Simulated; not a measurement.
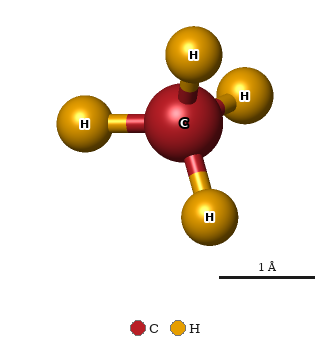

Figure 1. The structure as given in the input (ball-and-stick view, seen at an oblique angle).

Single-point calculation of CH4

The run: single-point calculation of CH4. Method and program: RKS r2SCAN-D4/def2-TZVPPD.

The geometry comes from this level: PBE0-D4/def2-TZVP.

What the program printed:
```
Functional definition: r2SCAN
  name "r2SCAN"
  cite "Furness, Kaplan, Ning, Perdew & Sun, J. Phys. Chem. Lett. 11, 8208 (2020) doi:10.1021/acs.jpclett.0c02405"
  cite "Furness, Kaplan, Ning, Perdew & Sun, J. Phys. Chem. Lett. 11, 9248 (2020) doi:10.1021/acs.jpclett.0c03077"
  parent r2scan
  parameter k0 = 0.174
  parameter k1 = 0.065
  parameter a1 = 4.9479
  exchange = r2scan_x(k0 = k0, k1 = k1, a1 = a1)
  correlation = r2scan_c
410 factors; their error is unknown
mean field evaluation 1: about -1096.0292 eV, gradient 5.2e1 eV
mean field evaluation 2: about -1093.1261 eV, gradient 5.8e1 eV
mean field evaluation 4: about -1102.1017 eV, gradient 1.8e-1 eV
mean field evaluation 8: about -1102.0854 eV, gradient 4.5e-1 eV
mean field -1102.08563498 eV, -40.5009000651 hartree, gradient 1.0e-5 eV, S^2 0.000000; 0 other end points of the search recorded, 0 dependent functions left out
reference -1102.08564255 eV, -40.5009003434 hartree; 5, 5 occupied and 100, 100 virtual orbitals, 410 factors
Total energy: -1102.09129278 eV, -40.5011079854 hartree
```

This output came from the following input.

Input:
```yaml
crystal:
  periodic: [false, false, false]
  atoms:
    - {symbol: C, position_ang: [0.052475, 0.096859, -1.509406]}
    - {symbol: H, position_ang: [0.951564, -0.509077, -1.397705]}
    - {symbol: H, position_ang: [-0.804416, -0.444470, -1.108475]}
    - {symbol: H, position_ang: [-0.113900, 0.304424, -2.565971]}
    - {symbol: H, position_ang: [0.177025, 1.036834, -0.971866]}
basis:
  gaussian: {orbitals: "def2-TZVPPD.json"}
hamiltonian: {xc: r2scan, dispersion: d4}
```

Launch command:
```bash
dft run in.yaml --threads 4 --pin off --events-out ev --progress --plain --max-ram 9574MiB
```

Key numbers:

| quantity | value |
| --- | --- |
| outcome | converged |
| total energy | −1102.0913 eV |
| mean-field energy | −1102.0856 eV |
| dispersion energy | −0.0057 eV |
| SCF solution under orbital rotations | stable |
| hardware | 4 threads of Arm Neoverse V1, 23 GiB of memory available, shared host |
| wall time | 0.65 s (CPU time 1.6 s) |
| peak memory | 0.41 GiB |
